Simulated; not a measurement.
# Pd: relaxing cell and atoms

The task, for Pd: one run (relaxing cell and atoms).

Program: an electronic-structure code. Level of theory: DFT PBEsol, scalar-relativistic, plane waves, PAW. These are calculated values, not measurements.

**Experimental background.**

“Dislocation healing during hydrogen absorption and desorption in palladium”, 2022, arxiv:2204.14071 quotes, for a bulk crystal of Pd at 293.15 K: lattice constant a 3.8902 ± 0.0006 Å.

How close the calculation comes is told below.

## 1. The structure to begin with

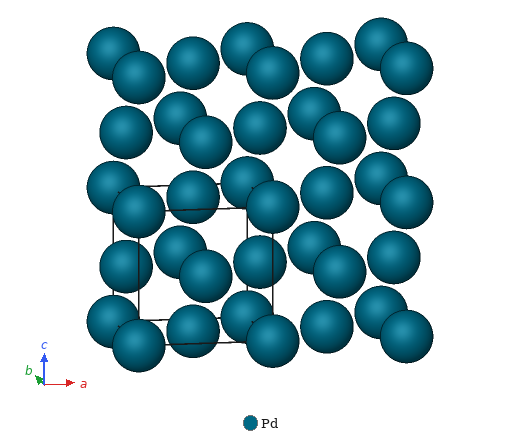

The starting structure, seen slightly off an axis (palladium blue). 2×1×2 cells are drawn. Atoms on the faces are drawn again on the opposite ones. The cell drawn here is the conventional one.

Structure file:

```cif
data_structure
_symmetry_space_group_name_H-M 'Fm-3m'
_symmetry_Int_Tables_number 225
_cell_length_a 3.9000
_cell_length_b 3.9000
_cell_length_c 3.9000
_cell_angle_alpha 90.000
_cell_angle_beta 90.000
_cell_angle_gamma 90.000
_cell_volume 59.32
loop_
_atom_site_label
_atom_site_type_symbol
_atom_site_symmetry_multiplicity
_atom_site_Wyckoff_symbol
_atom_site_fract_x
_atom_site_fract_y
_atom_site_fract_z
_atom_site_occupancy
Pd1 Pd 4 a 0.00000 0.00000 0.00000 1
```

## 2. Relaxing cell and atoms: Pd, no spin

The input, input.yaml:

```yaml
crystal:
  lattice:
    - [0.0, 1.95, 1.95]
    - [1.95, 0.0, 1.95]
    - [1.95, 1.95, 0.0]
  atoms:
    - { symbol: Pd, position: [0.0, 0.0, 0.0] }
scf:
  occupations: { method: gaussian, width: 0.1 }
output:
  forces: true
  stress: true
  eigenvalues: true
  write_density: true
  write_potential: true
  elf: true
  volumetric_format: npy
hamiltonian:
  xc: pbesol
kpoints:
  mp_grid: { grid: [12, 12, 12] }
relax:
  f_tol: 0.003
  cell: { stress_tol: 0.05 }
```

Launch:

```console
dft run input.yaml --threads 2 --pin off --max-ram 8192MiB --backend cpu --events-out ev --progress --plain --runs-dir out
```

Standard output:

```text
Warning: RAYON_NUM_THREADS=2 ignored (pool sized by the plan → 2); use --threads N
Engine: dft, x86_64-unknown-linux-gnu
Pseudopotentials: kind: paw
Pseudopotential: Pd, paw, valence charge 18, recommended cutoff 420 eV (normal), Pd.paw
Functional definition: PBEsol
  exchange = pbesol_x
  correlation = pbesol_c
Crystal: 1 atoms, lattice volume = 14.830 Å³
Basis set: ecut = 420 eV, 283 PW (Γ), exchange–correlation on 40×40×40 points (8 copies of the dense FFT grid, shifted against one another)
Bands: 13, of which v1, the nominal top of the filled ones, is band 9 counted from 1 (8 counted from 0)
Symmetry: 48 space group operations
Space group: Fm-3m (ITA 225), of the structure as read, at distance tolerance 2.5e-5 Å
k-points: 72 of 1728
Non-local potential: Pd, projectors of the file, l = 0: 2, l = 1: 2, l = 2: 2, l = 3: 1
PAW form: soft (Blöchl's): semilocal exchange-correlation on the pseudo side does not see the compensation charge
PAW frozen core: Pd, regenerated for the run's functional, and the local potential with it (the file was generated under x = pbe(κ = 0.804, μ = 0.2195149727645171), c = pbe(β = 0.06672455060314922))
PAW one-centre angular grid: Pd, 590 points (default); XC on 64 Gauss nodes
Initial density: superposition of atomic densities (neutral atoms: chi_scale 0, normalization atom), corrected by the library's trained network
Initial wavefunctions: pseudopotential atomic-orbital guess
Functional: x = pbesol(κ = 0.804, μ = 0.12345679012345678), c = pbesol(β = 0.046)
SCF iter   1: F=—  HF=-6906.658470 eV  |F-HF|=—  |Δ(HF+E_count)|=         —  Δρ=1.18e-2  dr2=1.67e-2  ethr=1.77e-3  ⟨swp⟩=4.9  Hψ=5372  notcnv=0
preconditioner: auto → none  [metal: Δε(μ)=0.002 eV  Ē_g=14.144 eV  σ=0.100 eV  W_gap=0.01  n_scr=8 (ndim 8)  ℏωp=30.5 eV  f_vac=0.000  D(μ)=2.55/eV (n_scr^D=50)  sad-step TF]
SCF iter   2: F=—  HF=-6906.654071 eV  |F-HF|=—  |Δ(HF+E_count)|=   4.40e-3  Δρ=3.36e-3  dr2=9.83e-4  ethr=9.30e-5  ⟨swp⟩=1.1  Hψ=1523  notcnv=0
SCF iter   3: F=—  HF=-6906.653804 eV  |F-HF|=—  |Δ(HF+E_count)|=   2.67e-4  Δρ=7.88e-4  dr2=2.04e-5  ethr=5.46e-6  ⟨swp⟩=2.2  Hψ=1196  notcnv=0
SCF iter   4: F=—  HF=-6906.653809 eV  |F-HF|=—  |Δ(HF+E_count)|=   4.97e-6  Δρ=7.40e-5  dr2=3.75e-7  ethr=1.13e-7  ⟨swp⟩=2.4  Hψ=1315  notcnv=0
iter 5 did not close the SCF: its close was put off for the readings that it lacked (scf_convergence_deferred on its scf_iter line)
SCF iter   5: F=-6906.653809 eV  HF=-6906.653809 eV  |F-HF|=1.20e-9  |Δ(HF+E_count)|=   3.17e-7  Δρ=6.64e-6  dr2=2.41e-9  ethr=2.08e-9  ⟨swp⟩=2.0  Hψ=1506  notcnv=0
SCF iter   6: F=-6906.653809 eV  HF=-6906.653809 eV  |F-HF|=3.00e-11  |Δ(HF+E_count)|=  9.61e-10  Δρ=7.48e-7  dr2=4.57e-11  ethr=1.34e-11  ⟨swp⟩=3.9  Hψ=4365  notcnv=0
SCF 1 converged in 6 iterations: F = -6906.653809 eV  dr2 = 4.57e-11
relax step   1: F+E_penalty+E_count = -6906.65380904 eV  Δ(F+E_penalty+E_count) = +0.000e0 eV  max|allowed force component| = 0.000e0 eV/Å  Δτ_max = 0.0000 Å  P = -3.967 GPa  Ω = 14.830 Å³  (6 SCF iters, dr2 threshold 1.00e-7 eV, accepted)
Crystal: 1 atoms, lattice volume = 14.299 Å³
Initial density: handed on by an earlier stage of this run
Initial wavefunctions: those handed on with the density
iter 1 solved again at ethr=1.21e-5 eV; its pass at ethr=3.10e-3 eV (dr2=2.17e-3 eV) is discarded
SCF iter   1: F=—  HF=-6906.655839 eV  |F-HF|=—  |Δ(HF+E_count)|=         —  Δρ=3.85e-3  dr2=1.82e-3  ethr=1.21e-5  ⟨swp⟩=1.2  Hψ=6236  notcnv=0
preconditioner: auto → none  [metal: Δε(μ)=0.005 eV  Ē_g=14.563 eV  σ=0.100 eV  W_gap=0.03  n_scr=8 (ndim 8)  ℏωp=31.1 eV  f_vac=0.000  D(μ)=2.46/eV (n_scr^D=50)]
SCF iter   2: F=—  HF=-6906.655489 eV  |F-HF|=—  |Δ(HF+E_count)|=   3.50e-4  Δρ=2.25e-3  dr2=3.11e-4  ethr=1.01e-5  ⟨swp⟩=2.0  Hψ=1271  notcnv=0
SCF iter   3: F=—  HF=-6906.655413 eV  |F-HF|=—  |Δ(HF+E_count)|=   7.64e-5  Δρ=8.53e-4  dr2=5.06e-5  ethr=1.73e-6  ⟨swp⟩=2.4  Hψ=1424  notcnv=0
SCF iter   4: F=—  HF=-6906.655408 eV  |F-HF|=—  |Δ(HF+E_count)|=   4.49e-6  Δρ=2.44e-4  dr2=3.79e-6  ethr=2.81e-7  ⟨swp⟩=1.0  Hψ=936  notcnv=0
SCF iter   5: F=-6906.655408 eV  HF=-6906.655408 eV  |F-HF|=7.06e-9  |Δ(HF+E_count)|=   1.42e-7  Δρ=3.61e-5  dr2=8.13e-8  ethr=5.56e-10  ⟨swp⟩=6.0  Hψ=5072  notcnv=0
SCF 2 converged in 5 iterations: F = -6906.655408 eV  dr2 = 8.13e-8
relax step   2: F+E_penalty+E_count = -6906.65540822 eV  Δ(F+E_penalty+E_count) = -1.599e-3 eV  max|allowed force component| = 0.000e0 eV/Å  Δτ_max = 0.0000 Å  P = +3.391 GPa  Ω = 14.299 Å³  energy of the carried Pulay correction = +1.478e-4 eV  (5 SCF iters, dr2 threshold 1.00e-7 eV, accepted)
Crystal: 1 atoms, lattice volume = 14.539 Å³
iter 1 solved again at ethr=1.78e-6 eV; its pass at ethr=3.10e-3 eV (dr2=3.21e-4 eV) is discarded
SCF iter   1: F=—  HF=-6906.657792 eV  |F-HF|=—  |Δ(HF+E_count)|=         —  Δρ=1.70e-3  dr2=3.62e-4  ethr=1.78e-6  ⟨swp⟩=1.7  Hψ=6280  notcnv=0
preconditioner: auto → none  [metal: Δε(μ)=0.005 eV  Ē_g=14.408 eV  σ=0.100 eV  W_gap=0.03  n_scr=8 (ndim 8)  ℏωp=30.8 eV  f_vac=0.000  D(μ)=2.54/eV (n_scr^D=50)]
SCF iter   2: F=—  HF=-6906.657728 eV  |F-HF|=—  |Δ(HF+E_count)|=   6.43e-5  Δρ=1.03e-3  dr2=6.89e-5  ethr=1.78e-6  ⟨swp⟩=2.0  Hψ=1278  notcnv=0
SCF iter   3: F=—  HF=-6906.657711 eV  |F-HF|=—  |Δ(HF+E_count)|=   1.64e-5  Δρ=3.85e-4  dr2=1.07e-5  ethr=3.83e-7  ⟨swp⟩=2.3  Hψ=1387  notcnv=0
SCF iter   4: F=—  HF=-6906.657710 eV  |F-HF|=—  |Δ(HF+E_count)|=   9.95e-7  Δρ=1.04e-4  dr2=7.12e-7  ethr=5.96e-8  ⟨swp⟩=1.0  Hψ=936  notcnv=0
SCF iter   5: F=-6906.657710 eV  HF=-6906.657710 eV  |F-HF|=5.18e-10  |Δ(HF+E_count)|=   1.19e-8  Δρ=1.40e-5  dr2=1.25e-8  ethr=5.56e-10  ⟨swp⟩=6.8  Hψ=4370  notcnv=0
SCF 3 converged in 5 iterations: F = -6906.657710 eV  dr2 = 1.25e-8
relax step   3: F+E_penalty+E_count = -6906.65771006 eV  Δ(F+E_penalty+E_count) = -2.302e-3 eV  max|allowed force component| = 0.000e0 eV/Å  Δτ_max = 0.0000 Å  P = -0.158 GPa  Ω = 14.539 Å³  energy of the carried Pulay correction = +8.035e-5 eV  (5 SCF iters, dr2 threshold 1.00e-7 eV, accepted)
Crystal: 1 atoms, lattice volume = 14.528 Å³
iter 1 solved again at ethr=2.87e-9 eV; its pass at ethr=3.10e-3 eV (dr2=5.17e-7 eV) is discarded
SCF iter   1: F=—  HF=-6906.657719 eV  |F-HF|=—  |Δ(HF+E_count)|=         —  Δρ=6.95e-5  dr2=6.53e-7  ethr=2.87e-9  ⟨swp⟩=2.0  Hψ=5974  notcnv=0
preconditioner: auto → none  [metal: Δε(μ)=0.005 eV  Ē_g=14.409 eV  σ=0.100 eV  W_gap=0.03  n_scr=8 (ndim 8)  ℏωp=30.8 eV  f_vac=0.000  D(μ)=2.52/eV (n_scr^D=50)]
SCF iter   2: F=—  HF=-6906.657719 eV  |F-HF|=—  |Δ(HF+E_count)|=   1.67e-7  Δρ=4.17e-5  dr2=1.24e-7  ethr=2.87e-9  ⟨swp⟩=2.0  Hψ=1293  notcnv=0
SCF iter   3: F=-6906.657719 eV  HF=-6906.657719 eV  |F-HF|=3.66e-9  |Δ(HF+E_count)|=   3.38e-8  Δρ=1.51e-5  dr2=1.52e-8  ethr=3.48e-10  ⟨swp⟩=6.7  Hψ=4407  notcnv=0
SCF 4 converged in 3 iterations: F = -6906.657719 eV  dr2 = 1.52e-8
relax step   4: F+E_penalty+E_count = -6906.65771864 eV  Δ(F+E_penalty+E_count) = -8.571e-6 eV  max|allowed force component| = 0.000e0 eV/Å  Δτ_max = 0.0000 Å  P = -0.005 GPa  Ω = 14.528 Å³  energy of the carried Pulay correction = +8.338e-5 eV  (3 SCF iters, dr2 threshold 6.26e-8 eV, accepted)
Initial wavefunctions: pseudopotential atomic-orbital guess (no wavefunctions were taken with the density)
iter 1 solved again at ethr=4.22e-9 eV; its pass at ethr=3.10e-3 eV (dr2=7.60e-7 eV) is discarded
SCF iter   1: F=—  HF=-6906.657624 eV  |F-HF|=—  |Δ(HF+E_count)|=         —  Δρ=4.66e-5  dr2=7.00e-8  ethr=4.22e-9  ⟨swp⟩=3.3  Hψ=7928  notcnv=0
SCF iter   2: F=—  HF=-6906.657624 eV  |F-HF|=—  |Δ(HF+E_count)|=   7.67e-9  Δρ=2.03e-5  dr2=1.65e-8  ethr=3.89e-10  ⟨swp⟩=2.1  Hψ=1602  notcnv=0
SCF iter   3: F=—  HF=-6906.657624 eV  |F-HF|=—  |Δ(HF+E_count)|=   2.20e-9  Δρ=9.20e-6  dr2=1.04e-8  ethr=9.16e-11  ⟨swp⟩=2.1  Hψ=1251  notcnv=0
SCF iter   4: F=—  HF=-6906.657624 eV  |F-HF|=—  |Δ(HF+E_count)|=   3.07e-9  Δρ=1.04e-6  dr2=2.86e-11  ethr=5.77e-11  ⟨swp⟩=2.1  Hψ=1299  notcnv=0
SCF iter   5: F=-6906.657624 eV  HF=-6906.657624 eV  |F-HF|=0.00e0  |Δ(HF+E_count)|=  5.73e-11  Δρ=6.50e-8  dr2=1.79e-13  ethr=1.00e-12  ⟨swp⟩=5.0  Hψ=3441  notcnv=0
SCF 5 converged in 5 iterations: F = -6906.657624 eV  dr2 = 1.79e-13
relax step   5: F+E_penalty+E_count = -6906.65762404 eV  Δ(F+E_penalty+E_count) = +9.460e-5 eV  max|allowed force component| = 0.000e0 eV/Å  Δτ_max = 0.0000 Å  P = +0.006 GPa  Ω = 14.528 Å³  stress off target by 6.28e-3 GPa  SCF on the basis re-selected at this cell (its energy is not comparable with the rows above)  (5 SCF iters)
basis re-selected at this cell: Δ(F+E_penalty+E_count) = +9.460e-5 eV, ΔP = +0.011 GPa vs the last step (what re-selecting the basis moved, of the pressure what is left beyond the Pulay correction that the steps carried, after the strain that the cell walked since its last selection, with what the two solves' SCF thresholds leave and, on support functions, any second-order correction that the steps lacked; it is no measure of the basis error at this ecutwfc). This SCF's stress stands 6.28e-3 GPa from its target on what of the cell is left free (relax.cell.stress_tol is 5.00e-2 GPa) and its largest allowed force component is 0.00e0 eV/Å (relax.f_tol is 3.00e-3 eV/Å): within both
SCF converged after 5 iterations
Free energy (F): -6906.657624 eV
Harris-Foulkes:  -6906.657624 eV  (|F-HF|=0.00e0)
Internal energy: -6906.645003 eV  (E = F + TS)
E sigma→0 (E₀):  -6906.651313 eV
Entropy (-TS):   -0.012622 eV (-12.622 meV/atom)
Fermi energy:    20.026867 eV
--- Per-component energies (eV) ---
  E_band       = -133.177176
  E_kinetic    = 513.544652
  E_local      = -1726.595031  (includes V_loc(G=0)·N_el)
  E_nonlocal   = 219.092346
  E_hartree    = 700.777597
  E_xc         = -167.847557
  E_vxc        = -211.395110  (∫ρ·V_xc dr)
  E_paw        = -3684.686954  (= ΣΔE_a)
  E_vpaw       = -329.379475  (= ΣTr[D̂ρ^β])
  E_aug_tail   = 0.000240  (compensation charges beyond the density's cutoff)
  E_ewald      = -2761.232819
  E_core_change = 0.302524  (= ΣΔE_core)
  E_smearing   = -0.012622  (= −TS)
  E_closure    = 0.000000  (closes the sum)
  Σ components = -6906.657624   (vs F -6906.657624, Δ=0.00e0)
--- Forces (eV/Å), atoms counted from 1 ---
  atom   1  Pd    -0.00000000     0.00000000    -0.00000000
  max |Σ_I F_I| component: 3.29e-32 eV/Å
--- Stress (GPa, compression-positive) ---
        0.006279      -0.000000      -0.000000
       -0.000000       0.006279      -0.000000
       -0.000000       0.000000       0.006279
  P = ⅓ Tr σ = 0.0063 GPa (0.063 kbar)
--- Band table (eV; the first three rows and the last of 72) ---
  k-point 0: bands = ["-64.0835", "-29.5857", "-29.5857", "-29.5857", "12.6906", "17.1188", "17.1188", "17.1188", "18.7940", "18.7940", "37.0012", "41.7866", "41.7866"]
  k-point 1: bands = ["-64.0796", "-29.6156", "-29.5899", "-29.5899", "12.9452", "17.0294", "17.2060", "17.2060", "18.7533", "18.7533", "37.2678", "40.3606", "42.0883"]
  k-point 2: bands = ["-64.0688", "-29.6967", "-29.6014", "-29.6014", "13.6340", "16.8729", "17.3833", "17.3833", "18.7249", "18.7249", "37.2338", "38.3459", "42.8893"]
  k-point 71: bands = ["-64.0052", "-29.8750", "-29.8750", "-29.7525", "15.5874", "16.5513", "16.5513", "18.6860", "20.3531", "28.9759", "28.9759", "30.4326", "31.7318"]
--- Relaxed structure (4 steps of the walk, 4 accepted, 1 SCFs on fresh bases) ---
  F+E_penalty+E_count = -6906.65762404 eV   max|allowed force component| = 0.000e0 eV/Å   (the final SCF, on the basis selected at the relaxed cell)
  cell:  # Å, volume = 14.5281 Å³
    - [3.757836874260498e-34, 1.9366898095851477, 1.9366898095851477]
    - [1.9366898095851477, 3.3119918213821335e-34, 1.9366898095851477]
    - [1.9366898095851477, 1.9366898095851477, 5.5412170857739545e-34]
  atoms:
    - { symbol: Pd, position: [0.0, 0.0, 0.0] }
```

It took 6.4 s on 2 threads of Intel Xeon at 2.30GHz, shared host; peak memory 0.3 GiB.

Relaxation path:

```
step  E - E(step 1) (eV/cell)  largest force component (eV/Å)  pressure (GPa)  volume (Å³)
   1                   0.0000                          0.0000           -3.97        14.83
   2                  -0.0016                          0.0000            3.39        14.30
   3                  -0.0039                          0.0000           -0.16        14.54
   4                  -0.0039                          0.0000           -0.01        14.53
   5                  -0.0038                          0.0000            0.01        14.53
```

Step 1 is the start. Step 5 repeats the geometry before it on a plane-wave basis chosen anew for that cell, so its energy need not be comparable with the rows above.

Lengths and angles in the start's conventional setting:

|  | before | after | change |
| --- | --- | --- | --- |
| a (Å) | 3.900 | 3.873 | -0.7 % |
| b (Å) | 3.900 | 3.873 | -0.7 % |
| c (Å) | 3.900 | 3.873 | -0.7 % |
| volume (Å³/atom) | 14.83 | 14.53 | -2.0 % |
| shortest distance (Å) | 2.758 | 2.739 | -0.7 % |
| space group (0.01 Å) | Fm-3m | Fm-3m | same |

Forces and stress were held to the start's 48 operations: a distortion of lower symmetry was not tested.

## 3. The runs side by side

```
step  volume (Å³/atom)  pressure (GPa)  energy (eV)  gap on the mesh (eV)   time
   2             14.53             0.0    -6906.651                  0.00  6.4 s
```

```
                           quantity                                                                      value
relaxed cell, step 2 (conventional)  a = 3.873 Å, b = 3.873 Å, c = 3.873 Å, α = 90.00°, β = 90.00°, γ = 90.00°
```

What this shows: Against the measured lattice constant a of Pd, 3.8902 Å (293.15 K; quoted in “Dislocation healing during hydrogen absorption and desorption in palladium”, 2022, arxiv:2204.14071), the calculated 3.873 Å is off by -0.4 %. That is the cell relaxed with PBEsol, without thermal expansion or zero-point motion.
